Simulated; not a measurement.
# Unfolded bands of Mg₃Cd

Mg₃Cd (space group P6₃/mmc, No. 194), a = 6.313 Å and c = 5.074 Å. The primitive cell is four times as large as that of a simpler lattice with two atoms a cell, if the elements that take turns on its sites are counted as one. Each dot is a state; its area is the share of a small-cell state that it holds at that k. Calculated with the LDA functional (a plane-wave cutoff of 420 eV and 6 × 6 × 8 k-points). Zero is the Fermi level. Labels are those of the small cell's zone, taken as ideal.

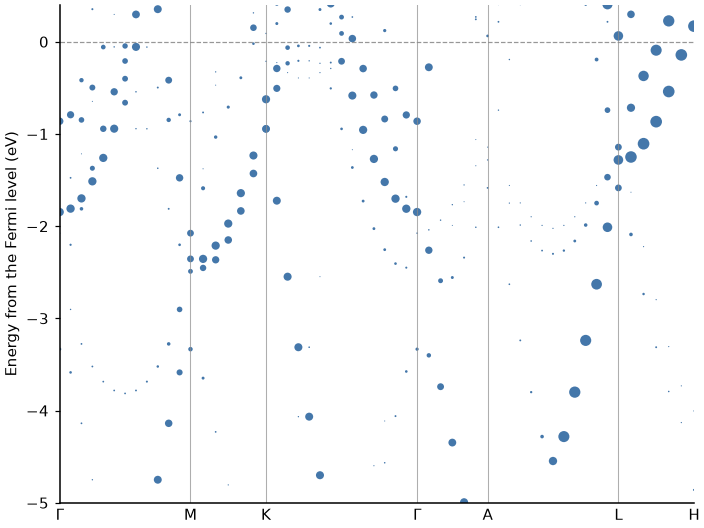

Levels that hold at least 0.8 of a state, those at one energy counted together, carry 67 % of the filled weight down to −5.0 eV, fragments under one half 17 %. The small cell's filled bands are therefore still easy to follow. Deeper bands aren't counted, and may be mixed less or more.

Spin–orbit coupling is left out.

Run time: 29 s on 4 threads of Arm Neoverse V1, shared host (SCF, states at listed k-points, bands and DOS, LDA, Mg3Cd, 8 atoms, k-mesh 6×6×8, cutoff 420 eV, dense mesh 12×12×10).
